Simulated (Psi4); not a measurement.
# SiH3Cl (chlorosilane) at M06-2X/aug-cc-pVDZ

What is the energy change on altering one bond length of SiH3Cl (chlorosilane) at M06-2X/aug-cc-pVDZ? Input form: a Python script.

The results are computed with Psi4 1.11.

6 further runs of the same task are left out: 4 that didn't finish, 2 set aside as unsound or not needed.

**What was measured.**

NIST CCCBDB quotes, for the gas: dipole moment 1.31 D.

How close the calculation comes is told below.

**1. The structure to begin with**

SiH3Cl has 5 atoms, charge 0, and is taken as a singlet. As SMILES, `[SiH3]Cl`. The coordinates come from a PBE0-D4/def2-TZVP relaxation.

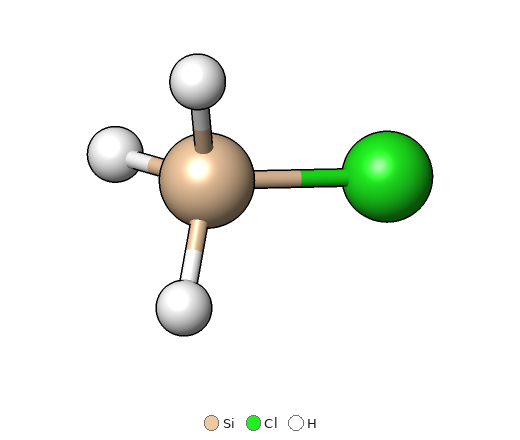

The structure, seen from a chosen angle (silicon light orange, chlorine green, hydrogen white).

**2. Energy and gradient at M06-2X/aug-cc-pVDZ**

Contents of clh3si.xyz:

```xyz
5
ClH3Si
Si    -0.112000     0.018600    -0.030900
Cl     1.838300    -0.513500     0.329900
H     -0.950900    -0.488300     1.079100
H     -0.534700    -0.585700    -1.314900
H     -0.190800     1.495400    -0.104700
```

Contents of run.py:

```python
import psi4

psi4.set_memory(1600000000)
psi4.set_num_threads(1)
psi4.set_output_file('psi4.out', False)

with open('clh3si.xyz') as f:
    atoms = ''.join(f.readlines()[2:])
geom = psi4.geometry('0 1\n' + atoms + 'symmetry c1')

psi4.set_options({
    'basis': 'aug-cc-pVDZ',
    'reference': 'rks',
    'puream': True,
    'e_convergence': 1e-09,
    'd_convergence': 1e-08,
    'scf_type': 'pk',
    'dft_radial_points': 99,
    'dft_spherical_points': 590,
})

E, wfn = psi4.gradient('m06-2x', return_wfn=True)
print('gradient / Eh bohr^-1')
print(E.np.round(6))
print(f'energy = {wfn.energy():.10f} Eh')
```

Launch:

```sh
python run.py
```

psi4.out:

```text
[...]
  Running in c1 symmetry.
[...]
  Nuclear repulsion =   86.337218216617615
[...]
  Multiplicity = 1
[...]
  Nalpha       = 17
  Nbeta        = 17
[...]
    Number of basis functions: 81
[...]
   @RKS iter   1:  -751.46432282327908   -2.74150e-01   2.08284e-03 ADIIS/DIIS
[...]
   @RKS iter   9:  -751.48382230930338   -1.13687e-11   5.91681e-09 DIIS
[...]
    Orbital Energies [Eh]
    ---------------------
    Doubly Occupied:
       1A   -102.658789     2A    -67.075030     3A     -9.805920
       4A     -7.525806     5A     -7.521247     6A     -7.521247
       7A     -5.601558     8A     -3.911513     9A     -3.908666
      10A     -3.908666    11A     -0.927801    12A     -0.627768
      13A     -0.453283    14A     -0.448412    15A     -0.448404
      16A     -0.376884    17A     -0.376878
[...]
  @RKS Final Energy:  -751.48382230930338
   => Energetics <=
    Nuclear Repulsion Energy =             86.3372182166176145
    One-Electron Energy =               -1210.1887615457146694
    Two-Electron Energy =                 396.1727394578668395
    DFT Exchange-Correlation Energy =     -23.8050184380731693
    Empirical Dispersion Energy =           0.0000000000000000
    VV10 Nonlocal Energy =                  0.0000000000000000
    Total Energy =                       -751.4838223093033776
[...]
 Multipole Moments:
 ------------------------------------------------------------------------------------
     Multipole            Electronic (a.u.)      Nuclear  (a.u.)        Total (a.u.)
 ------------------------------------------------------------------------------------
 L = 1.  Multiply by 2.5417464519 to convert [e a0] to [Debye]
 Dipole X            :          4.4381410           -4.9863142           -0.5481732
 Dipole Y            :         -1.2107202            1.3603234            0.1496032
 Dipole Z            :          0.8208331           -0.9222995           -0.1014663
 Magnitude           :                                                    0.5772091
[...]
  -Total Gradient:
     Atom            X                  Y                   Z
    ------   -----------------  -----------------  -----------------
       1        0.013221308566    -0.003595000544     0.002410859466
       2       -0.012063307453     0.003289807341    -0.002228472908
       3       -0.000024665597     0.000549062410    -0.000929270336
       4       -0.000320676460     0.000637732072     0.000856788842
       5       -0.000578871273    -0.000937645591    -0.000051309056
[...]
```

The script printed:

```text
gradient / Eh bohr^-1
[[ 1.3221e-02 -3.5950e-03  2.4110e-03]
 [-1.2063e-02  3.2900e-03 -2.2280e-03]
 [-2.5000e-05  5.4900e-04 -9.2900e-04]
 [-3.2100e-04  6.3800e-04  8.5700e-04]
 [-5.7900e-04 -9.3800e-04 -5.1000e-05]]
energy = -751.4838223093 Eh
```

Run time: 61 s. Hardware: 1 thread of Intel Xeon Platinum 8259CL at 2.50GHz (Skylake/Cascade Lake), shared host; peak memory 0.95 GiB.

**3. The distorted shape: a single-point energy at M06-2X/aug-cc-pVDZ**

Contents of clh3si.py:

```python
import psi4

psi4.set_memory(1600000000)
psi4.set_num_threads(1)
psi4.core.set_output_file('run.log', False)

geom = psi4.geometry("""
Si
Cl 1 2.053528
H 1 1.480811 2 108.52006
H 1 1.480713 3 110.40053 2 118.82183
H 1 3.2576 4 110.4028 3 -122.35536
symmetry c1
no_reorient
no_com
""")

psi4.set_options({
    'puream': True,
    'e_convergence': 1e-09,
    'd_convergence': 1e-08,
    'scf_type': 'pk',
    'dft_radial_points': 99,
    'dft_spherical_points': 590,
})

energy_value = psi4.energy('m06-2x/aug-cc-pVDZ')
print('E =', round(energy_value, 9))
```

Launch:

```sh
python clh3si.py
```

run.log:

```text
[...]
  Running in c1 symmetry.
[...]
  Nuclear repulsion =   82.380993299933351
[...]
  Multiplicity = 1
[...]
  Nalpha       = 17
  Nbeta        = 17
[...]
    Number of basis functions: 81
[...]
   @RKS iter   1:  -751.24567253758266   -2.69593e-01   2.84727e-03 DIIS/ADIIS
[...]
   @RKS iter  11:  -751.31101483712860   -7.27596e-12   4.38149e-09 DIIS
[...]
    Orbital Energies [Eh]
    ---------------------
    Doubly Occupied:
       1A   -102.688970     2A    -67.131413     3A     -9.835368
       4A     -7.555242     5A     -7.550885     6A     -7.550328
       7A     -5.652335     8A     -3.961691     9A     -3.960036
      10A     -3.958190    11A     -0.953249    12A     -0.634852
      13A     -0.477900    14A     -0.474742    15A     -0.430310
      16A     -0.401673    17A     -0.273398
[...]
  @RKS Final Energy:  -751.31101483712860
   => Energetics <=
    Nuclear Repulsion Energy =             82.3809932999333512
    One-Electron Energy =               -1201.2120437668131672
    Two-Electron Energy =                 391.2410333229660182
    DFT Exchange-Correlation Energy =     -23.7209976932148692
    Empirical Dispersion Energy =           0.0000000000000000
    VV10 Nonlocal Energy =                  0.0000000000000000
    Total Energy =                       -751.3110148371285959
[...]
 Multipole Moments:
 ------------------------------------------------------------------------------------
     Multipole            Electronic (a.u.)      Nuclear  (a.u.)        Total (a.u.)
 ------------------------------------------------------------------------------------
 L = 1.  Multiply by 2.5417464519 to convert [e a0] to [Debye]
 Dipole X            :         -2.1968105            1.3250671           -0.8717434
 Dipole Y            :          1.2680794           -0.7648420            0.5032373
 Dipole Z            :          5.6987144           -5.7628843           -0.0641699
 Magnitude           :                                                    1.0086140
[...]
```

Standard output:

```text
E = -751.311014837
```

It took 46 s on 1 thread of Intel Xeon Platinum 8259CL at 2.50GHz (Skylake/Cascade Lake), shared host; peak memory 1.2 GiB.

**4. Results**

At M06-2X/aug-cc-pVDZ:

| quantity | value |
| --- | --- |
| first shape: total energy | -751.48382 Eh |
| first shape: dipole moment | 1.47 D |
| first shape: HOMO energy | -10.26 eV |
| first shape: LUMO energy | 0.00 eV |
| first shape: HOMO–LUMO gap | 10.25 eV |
| first shape: largest force on an atom | 0.715 eV/Å |
| distorted shape: total energy | -751.31101 Eh |
| distorted shape: dipole moment | 2.56 D |
| distorted shape: HOMO energy | -7.44 eV |
| distorted shape: LUMO energy | -3.37 eV |
| distorted shape: HOMO–LUMO gap | 4.06 eV |
| energy change with the Si1–H5 bond stretched from 1.481 to 3.258 Å | 4.702 eV |

What this shows: With the Si1–H5 bond stretched from 1.481 to 3.258 Å the energy rises by 4.70 eV (454 kJ/mol). The first shape isn't relaxed at this level, so the change isn't measured from a minimum. A restricted reference can't describe the breaking bond well at this length. The largest force (first shape) is 0.72 eV/Å: the shape isn't a stationary point for this species at this level. The measured dipole moment is 1.31 D (NIST CCCBDB); the computed value is 0.16 D (12 %) too high.
